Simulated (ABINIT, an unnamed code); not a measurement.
## HfO2 (Fm-3m): elastic constants by linear response

How stiff is HfO2 (Fm-3m), and how do its ions respond?

Main program and level: ABINIT 10.8.3; DFT LDA, scalar-relativistic, plane waves, PseudoDojo norm-conserving pseudopotentials.

### Step 1. The starting structure

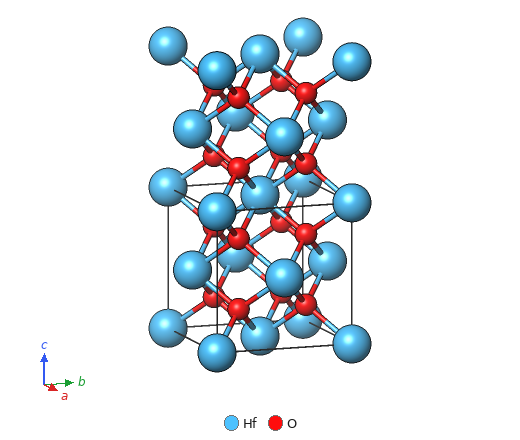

The cell as given, slightly off an axis (hafnium blue, oxygen red). 1×1×2 cells are drawn. This picture shows the conventional cell, with its axes. Some periodic images of atoms are drawn too.

### Step 2. Relaxing the cell and atoms

The harmonic expansion needs vanishing forces, and a free crystal bears no stress, so cell and atoms are brought to rest. Stress is more sensitive to the basis than forces are: the last 3 Ha under the cutoff are smoothed with ecutsm.

The starting cell comes from a relaxation made beforehand in the unnamed code (LDA, PseudoDojo NC).

Input file relax.abi:

```
# relaxation
ionmov 2
optcell 2
dilatmx 1.08
ntime 40
tolmxf 1.0d-05
tolvrs 1.0d-14
prtwf 0
prtden 0
chksymtnons 0

# basis, mesh and filling
ecut 44.0
ecutsm 3.0
ngkpt 8 8 8
nshiftk 1
shiftk 0.0 0.0 0.0
istwfk *1
occopt 1
nband 12
nstep 100
diemac 9.0
prtebands 0
prtgsr 0
useylm 1

# cell and atoms
acell 6.63043516 6.63043516 6.63043516
rprim 
    -0.7071067812 0.0 0.7071067812
    0.0 0.7071067812 0.7071067812
    -0.7071067812 0.7071067812 0.0
ntypat 2
znucl 72 8
natom 3
typat 1 2 2
xred 
    0.0 0.0 0.0
    0.75 0.75 0.75
    0.25 0.25 0.25
pp_dirpath "./pseudo"
pseudos "Hf.upf, O.upf"
```

On the command line:

```
> OMP_NUM_THREADS=1 mpirun -n 4 abinit relax.abi > relax.log
```

Numbers of over 12 decimals in the logs are rounded to 6 here.

relax.abo, the main output file:

```text
[banners, grids, parts of the stress and lines that vanish by symmetry left out]
- input  file    -> relax.abi
- output file    -> relax.abo
- root for input  files -> relaxi
[...]
Symmetries : space group Fm -3 m (#225); Bravais cF (face-center cubic)
[...]
mpw =        3695          nfft =       91125          nkpt =          29
[...]
== DATASET  1 ==================================================================
[...]
cutoff_energies: {ecut:  44.0, pawecutdg:  -1.0, }
[...]
ETOT  1  -89.418573968011    -8.942E+01 3.648E-01 1.362E+03
 ETOT  2  -89.417983855413     5.901E-04 2.622E-02 1.717E+03
 ETOT  3  -89.701165899645    -2.832E-01 5.160E-03 6.529E+01
 ETOT  4  -89.710160726533    -8.995E-03 4.598E-04 5.755E-01
 ETOT  5  -89.710249761573    -8.904E-05 2.748E-05 8.618E-04
[...]
ETOT 13  -89.710250277745    -3.766E-12 5.928E-13 1.733E-14
 ETOT 14  -89.710250277743     1.279E-12 9.930E-14 3.033E-16
 At SCF step   14       vres2   =  3.03E-16 < tolvrs=  1.00E-14 =>converged.
[...]
sigma(1 1)= -9.79318113E-08  sigma(3 2)=  0.00000000E+00
  sigma(2 2)= -9.79318113E-08  sigma(3 1)=  0.00000000E+00
  sigma(3 3)= -9.79318113E-08  sigma(2 1)=  0.00000000E+00
[...]
convergence: {deltae:  1.279E-12, res2:  3.033E-16, residm:  9.930E-14, diffor: null, }
etotal    :  -8.97102503E+01
[...]
At Broyd/MD step   1, gradients are converged :
[...]
sigma(1 1)= -9.79318113E-08  sigma(3 2)=  0.00000000E+00
  sigma(2 2)= -9.79318113E-08  sigma(3 1)=  0.00000000E+00
  sigma(3 3)= -9.79318113E-08  sigma(2 1)=  0.00000000E+00
[...]
- sigma(1 1)= -2.88125336E-03  sigma(3 2)=  0.00000000E+00
- sigma(2 2)= -2.88125336E-03  sigma(3 1)=  0.00000000E+00
- sigma(3 3)= -2.88125336E-03  sigma(2 1)=  0.00000000E+00
[...]
fcart     -0.0000000000E+00 -0.0000000000E+00 -0.0000000000E+00
           strten     -9.7931811324E-08 -9.7931811317E-08 -9.7931811324E-08
================================================================================

[key lines of the parts left out:]
pressure_GPa:   2.8813E-03
Total energy (etotal) [Ha]= -8.97102502777435E+01
```

It took 42 s on 4 MPI ranks of Intel Xeon at 2.70GHz, shared host.

Little changed from the start: no atom moved by 0.005 Å and no cell edge by 0.1 %.

Numbers from this step:

| Property | Result |
| --- | --- |
| volume per atom | 10.18 Å³ |
| pressure | 0.002881 GPa |

### Step 3. Self-consistent run for the response

The response is built on these wavefunctions, so the potential is converged far more tightly than an energy would need. The mesh is shifted off Γ, since shifted meshes converge sums over the zone faster. ecutsm smooths the kinetic energy at the cutoff, which the strain response needs since the basis changes with the cell.

Input file gs.abi:

```
# ground state
tolvrs 1.0d-16
prtden 1
prtwf 1

# basis, mesh and filling
ecut 44.0
ecutsm 3.0
ngkpt 6 6 6
nshiftk 4
shiftk 
    0.5 0.5 0.5
    0.5 0.0 0.0
    0.0 0.5 0.0
    0.0 0.0 0.5
istwfk *1
occopt 1
nband 12
nstep 100
diemac 9.0
prtebands 0
prtgsr 0
useylm 1

# cell and atoms
acell 6.63043516 6.63043516 6.63043516
rprim 
    -0.7071067812 0.0 0.7071067812
    0.0 0.7071067812 0.7071067812
    -0.7071067812 0.7071067812 0.0
ntypat 2
znucl 72 8
natom 3
typat 1 2 2
xred 
    0.0 0.0 0.0
    0.75 0.75 0.75
    0.25 0.25 0.25
pp_dirpath "./pseudo"
pseudos "Hf.upf, O.upf"
```

On the command line:

```
> OMP_NUM_THREADS=1 mpirun -n 4 abinit gs.abi > gs.log
```

gs.abo, the main output file:

```text
[banners, grids, parts of the stress and lines that vanish by symmetry left out]
- input  file    -> gs.abi
- output file    -> gs.abo
- root for input  files -> gsi
[...]
Symmetries : space group Fm -3 m (#225); Bravais cF (face-center cubic)
[...]
mpw =        2884          nfft =       64000          nkpt =          28
[...]
== DATASET  1 ==================================================================
[...]
cutoff_energies: {ecut:  44.0, pawecutdg:  -1.0, }
[...]
ETOT  1  -89.398280346516    -8.940E+01 3.256E-01 9.824E+02
 ETOT  2  -89.396743436917     1.537E-03 4.928E-03 1.294E+03
 ETOT  3  -89.701539638554    -3.048E-01 5.279E-03 4.436E+01
 ETOT  4  -89.710208478295    -8.669E-03 1.568E-04 1.792E-01
 ETOT  5  -89.710250570195    -4.209E-05 1.662E-06 1.302E-04
[...]
ETOT 13  -89.710250857030     1.720E-12 1.874E-15 1.953E-14
 ETOT 14  -89.710250857031    -1.222E-12 8.880E-17 5.947E-17
 At SCF step   14       vres2   =  5.95E-17 < tolvrs=  1.00E-16 =>converged.
[...]
sigma(1 1)= -9.11018167E-08  sigma(3 2)=  0.00000000E+00
  sigma(2 2)= -9.11018167E-08  sigma(3 1)=  0.00000000E+00
  sigma(3 3)= -9.11018167E-08  sigma(2 1)=  0.00000000E+00
[...]
convergence: {deltae: -1.222E-12, res2:  5.947E-17, residm:  8.880E-17, diffor: null, }
etotal    :  -8.97102509E+01
[...]
sigma(1 1)= -9.11018167E-08  sigma(3 2)=  0.00000000E+00
  sigma(2 2)= -9.11018167E-08  sigma(3 1)=  0.00000000E+00
  sigma(3 3)= -9.11018167E-08  sigma(2 1)=  0.00000000E+00
[...]
- sigma(1 1)= -2.68030798E-03  sigma(3 2)=  0.00000000E+00
- sigma(2 2)= -2.68030799E-03  sigma(3 1)=  0.00000000E+00
- sigma(3 3)= -2.68030798E-03  sigma(2 1)=  0.00000000E+00
[...]
fcart     -0.0000000000E+00 -0.0000000000E+00 -0.0000000000E+00
           strten     -9.1101816712E-08 -9.1101816719E-08 -9.1101816712E-08
================================================================================

[key lines of the parts left out:]
pressure_GPa:   2.6803E-03
```

Run time: 26 s. Hardware: 4 MPI ranks.

Read from the output:

```
pressure : 0.002680 GPa
```

The cell stands at 0.0027 GPa, close enough for phonons.

### Step 4. The gap at rest

Empty bands on the ground state's density check that the gap assumed so far is there in this cell.

Input file gap.abi:

```
# empty bands on the ground state's density
iscf -2
getden_filepath "gso_DEN"
tolwfr 1.0d-12
nbdbuf 2
prtwf 0

# basis, mesh and filling
ecut 44.0
ecutsm 3.0
ngkpt 8 8 8
nshiftk 1
shiftk 0.0 0.0 0.0
istwfk *1
occopt 1
nband 16
nstep 100
diemac 9.0
prtebands 0
prtgsr 0
useylm 1

# cell and atoms
acell 6.63043516 6.63043516 6.63043516
rprim 
    -0.7071067812 0.0 0.7071067812
    0.0 0.7071067812 0.7071067812
    -0.7071067812 0.7071067812 0.0
ntypat 2
znucl 72 8
natom 3
typat 1 2 2
xred 
    0.0 0.0 0.0
    0.75 0.75 0.75
    0.25 0.25 0.25
pp_dirpath "./pseudo"
pseudos "Hf.upf, O.upf"
```

On the command line:

```
> OMP_NUM_THREADS=1 mpirun -n 4 abinit gap.abi > gap.log
```

gap.abo, the main output file:

```text
[banners, grids, parts of the stress and lines that vanish by symmetry left out]
- input  file    -> gap.abi
- output file    -> gap.abo
- root for input  files -> gapi
[...]
Symmetries : space group Fm -3 m (#225); Bravais cF (face-center cubic)
[...]
mpw =        2892          nfft =       64000          nkpt =          29
[...]
== DATASET  1 ==================================================================
[...]
cutoff_energies: {ecut:  44.0, pawecutdg:  -1.0, }
[...]
-outvars: echo values of variables after computation
            acell      6.6304351600E+00  6.6304351600E+00  6.6304351600E+00 Bohr
================================================================================
```

Elapsed: 19 s, on 4 MPI ranks.

This step gave:

| Item | Value |
| --- | --- |
| gap on the k-mesh | 3.797 eV |

In this cell the gap on the mesh is 3.8 eV, direct, so fixed occupations hold.

### Step 5. Linear response at Γ

The derivative of the wavefunctions by k comes first, since the response to a field is built on it; then the field and the displacements that symmetry doesn't supply are solved at q = 0. Strain perturbations add the elastic tensor; with an inversion centre the piezoelectric one vanishes.

It reads the wavefunctions written in step 3.

Input file dfpt_gamma.abi:

```
ndtset 2

# common to the responses
getwfk_filepath "gso_WFK"
kptopt 2
nqpt 1
qpt 0.0 0.0 0.0
asr 0
chneut 0

# d/dk
rfelfd1 2
rfdir1 1 1 1
iscf1 -3
tolwfr1 1.0d-20

# displacements, field, strain
rfphon2 1
rfatpol2 1 3
rfdir2 1 1 1
rfelfd2 3
getddk2 1
rfstrs2 3
tolvrs2 1.0d-10
prtwf2 0

# basis, mesh and filling
ecut 44.0
ecutsm 3.0
ngkpt 6 6 6
nshiftk 4
shiftk 
    0.5 0.5 0.5
    0.5 0.0 0.0
    0.0 0.5 0.0
    0.0 0.0 0.5
istwfk *1
occopt 1
nband 12
nstep 100
diemac 9.0
prtebands 0
prtgsr 0
useylm 1

# cell and atoms
acell 6.63043516 6.63043516 6.63043516
rprim 
    -0.7071067812 0.0 0.7071067812
    0.0 0.7071067812 0.7071067812
    -0.7071067812 0.7071067812 0.0
ntypat 2
znucl 72 8
natom 3
typat 1 2 2
xred 
    0.0 0.0 0.0
    0.75 0.75 0.75
    0.25 0.25 0.25
pp_dirpath "./pseudo"
pseudos "Hf.upf, O.upf"
```

On the command line:

```
> OMP_NUM_THREADS=1 mpirun -n 4 abinit dfpt_gamma.abi > dfpt_gamma.log
```

dfpt_gamma.abo, the main output file:

```text
[banners, grids, parts of the stress and lines that vanish by symmetry left out]
- input  file    -> dfpt_gamma.abi
- output file    -> dfpt_gamma.abo
- root for input  files -> dfpt_gammai
[...]
DATASET    1 : space group Fm -3 m (#225); Bravais cF (face-center cubic)
[...]
nfft =       64000          nkpt =         432
[...]
DATASET    2 : space group Fm -3 m (#225); Bravais cF (face-center cubic)
[...]
nfft =       64000          nkpt =         432
[...]
== DATASET  1 ==================================================================
[...]
cutoff_energies: {ecut:  44.0, pawecutdg:  -1.0, }
[...]
-  8.00000   6.00000  201201                  znucl, zion, pspdat
[...]
Perturbation : derivative vs k along direction   1
[...]
-ETOT  1  -33.834384639698     -3.383E+01 4.526E-01 0.000E+00
 ETOT  2  -33.982828452850     -1.484E-01 9.728E-03 0.000E+00
 ETOT  3  -33.985498366045     -2.670E-03 3.040E-04 0.000E+00
 ETOT  4  -33.985578677039     -8.031E-05 1.427E-05 0.000E+00
 ETOT  5  -33.985581690157     -3.013E-06 4.659E-07 0.000E+00
[...]
At SCF step   18   max residual=  9.99E-21 < tolwfr=  1.00E-20 =>converged.
[...]
Perturbation : derivative vs k along direction   2
[...]
-ETOT  1  -33.834384639277     -3.383E+01 4.526E-01 0.000E+00
[...]
At SCF step   18   max residual=  9.99E-21 < tolwfr=  1.00E-20 =>converged.
[...]
Perturbation : derivative vs k along direction   3
[...]
-ETOT  1  -33.834384638856     -3.383E+01 4.526E-01 0.000E+00
[...]
At SCF step   18   max residual=  9.99E-21 < tolwfr=  1.00E-20 =>converged.
[...]
1        1       1.0196143486   -0.0000000000
     1        2      -0.5098071743    0.0000000000
     1        3      -0.5098071743    0.0000000000
     2        1      -0.5098071743    0.0000000000
     2        2       1.0196143486   -0.0000000000
     2        3       0.5098071743   -0.0000000000
     3        1      -0.5098071743    0.0000000000
     3        2       0.5098071743   -0.0000000000
     3        3       1.0196143486   -0.0000000000
[...]
== DATASET  2 ==================================================================
[...]
cutoff_energies: {ecut:  44.0, pawecutdg:  -1.0, }
[...]
Perturbation : displacement of atom   1   along direction   1
[...]
-ETOT  1   4.333164     -1.549E+03 6.456E+00 1.446E+02
[...]
At SCF step    9       vres2   =  2.92E-11 < tolvrs=  1.00E-10 =>converged.
[...]
Perturbation : displacement of atom   2   along direction   1
[...]
-ETOT  1   10.734917463390     -2.670E+03 1.772E+00 6.375E+03
[...]
At SCF step   12       vres2   =  2.13E-11 < tolvrs=  1.00E-10 =>converged.
[...]
Perturbation : homogeneous electric field along direction   1
[...]
-ETOT  1  -91.386161543409     -9.139E+01 1.631E+00 5.759E+03
[...]
At SCF step   11       vres2   =  1.29E-11 < tolvrs=  1.00E-10 =>converged.
[...]
-ETOT  1   14.894056102676     -6.863E+01 1.733E+00 2.391E+04
[...]
At SCF step   11       vres2   =  1.22E-11 < tolvrs=  1.00E-10 =>converged.
[...]
-ETOT  1   14.893586677060     -6.863E+01 1.733E+00 2.391E+04
[...]
-ETOT  1   14.894254252492     -6.863E+01 1.733E+00 2.391E+04
[...]
-ETOT  1   3.824614     -4.466E+01 3.739E-01 1.395E+04
[...]
-ETOT  1   3.825305     -4.466E+01 3.739E-01 1.395E+04
[...]
At SCF step   10       vres2   =  1.11E-11 < tolvrs=  1.00E-10 =>converged.
[...]
-ETOT  1   3.824009     -4.467E+01 3.739E-01 1.395E+04
[...]
ETOT  9  0.829784     -3.226E-11 1.272E-11 1.748E-10
 ETOT 10  0.829784     -9.805E-13 1.203E-12 1.100E-11
 At SCF step   10       vres2   =  1.10E-11 < tolvrs=  1.00E-10 =>converged.
[...]
Dielectric tensor, in cartesian coordinates,
[...]
1    5   1    5         5.2258447740        -0.0000000000
   1    5   2    5        -0.0000000000        -0.0000000000
   1    5   3    5        -0.0000000000        -0.0000000000
   2    5   1    5        -0.0000000000        -0.0000000000
   2    5   2    5         5.2258447740        -0.0000000000
   2    5   3    5         0.0000000000        -0.0000000000
   3    5   1    5        -0.0000000000        -0.0000000000
   3    5   2    5         0.0000000000        -0.0000000000
   3    5   3    5         5.2258447740        -0.0000000000
  Effective charges, in cartesian coordinates,
[...]
1    1   1    5         5.5450751658         0.0000000000
   2    1   1    5         0.0000000000         0.0000000000
   3    1   1    5        -0.0000000000         0.0000000000
   1    2   1    5        -2.7722133174         0.0000000000
   2    2   1    5         0.0000000000         0.0000000000
[...]
Effective charges, in cartesian coordinates,
[...]
Rigid-atom elastic tensor , in cartesian coordinates,
[...]
Rigid-atom proper piezoelectric tensor, in cartesian coordinates,
[...]
2    5   2    7         0.0000000000         0.0000000000
   2    5   3    7         0.0000000000         0.0000000000
   3    5   1    6         0.0000000000         0.0000000000
   3    5   2    6         0.0000000000         0.0000000000
   3    5   3    6         0.0000000000         0.0000000000
   3    5   1    7         0.0000000000         0.0000000000
   3    5   2    7         0.0000000000         0.0000000000
   3    5   3    7         0.0000000000         0.0000000000
  Phonon wavevector (reduced coordinates) :  0.00000  0.00000  0.00000
 Phonon energies in Hartree :
[...]
Phonon frequencies in cm-1    :
-  2.122536E+00  2.122536E+00  2.122536E+00  2.587278E+02  2.587278E+02
-  2.587278E+02  6.114831E+02  6.114831E+02  6.114831E+02
  Phonon at Gamma, with non-analyticity in the
[...]
Phonon energies in Hartree :
[...]
Phonon frequencies in cm-1    :
-  2.122536E+00  2.122536E+00  2.123059E+00  2.587278E+02  2.587278E+02
-  6.114831E+02  6.114831E+02  6.114831E+02  6.451433E+02
  Phonon at Gamma, with non-analyticity in the
[...]
Phonon energies in Hartree :
[...]
Phonon frequencies in cm-1    :
-  2.122536E+00  2.122536E+00  2.123059E+00  2.587278E+02  2.587278E+02
-  6.114831E+02  6.114831E+02  6.114831E+02  6.451433E+02
  Phonon at Gamma, with non-analyticity in the
[...]
Phonon energies in Hartree :
[...]
Phonon frequencies in cm-1    :
-  2.122536E+00  2.122536E+00  2.123059E+00  2.587278E+02  2.587278E+02
-  6.114831E+02  6.114831E+02  6.114831E+02  6.451433E+02
[...]
fcart2     0.0000000000E+00  0.0000000000E+00  0.0000000000E+00
           strten2     0.0000000000E+00  0.0000000000E+00  0.0000000000E+00
================================================================================
```

It took 27 min on 4 MPI ranks; 1.8 h of CPU time.

Read from the output:

```yaml
miss_of_the_charge_sum_rule: 6.49e-4 e
largest_acoustic_frequency_at_the_zone_centre_before_the_sum_rule: 2.12 cm⁻¹
highest_optical_zone_centre_mode_no_lo_to_term: 611.5 cm⁻¹
lowest_optical_zone_centre_mode: 258.7 cm⁻¹
mean_high_frequency_dielectric_constant: 5.226
largest_born_charge_in_size_third_of_the_trace: 5.545 e
```

Born charge (rows field, columns displacement), before the sum rule (e), principal values of the symmetric part by kind of site:

| atom | atoms with these values | low | middle | high | mean |
| --- | --- | --- | --- | --- | --- |
| Hf1 | 1 | 5.55 | 5.55 | 5.55 | 5.55 |
| O2 | 2 | -2.77 | -2.77 | -2.77 | -2.77 |

In full for O2:

```
-2.77  0.00  0.00
 0.00 -2.77  0.00
 0.00  0.00 -2.77
```

High-frequency dielectric tensor:

```
5.23 0.00 0.00
0.00 5.23 0.00
0.00 0.00 5.23
```

The acoustic modes at Γ come out as far as 2.1 cm⁻¹ from zero, where they should vanish, a small numerical error; the Born charges miss their sum rule by 6.5e-4 e, which is good.

[end of part 1 of 3]

[Host names and launcher messages were left out of these logs when they were recorded.]

[Logs are printed without paths, hosts, clocks, repeated set-up lines and the standing remarks that a program may print on its own settings, such as how far it seeks lower states.]

[Hosts, paths, dates, database ids (printed as entryN), source tags and the programs' standing remarks are cut or masked in the printed files.]
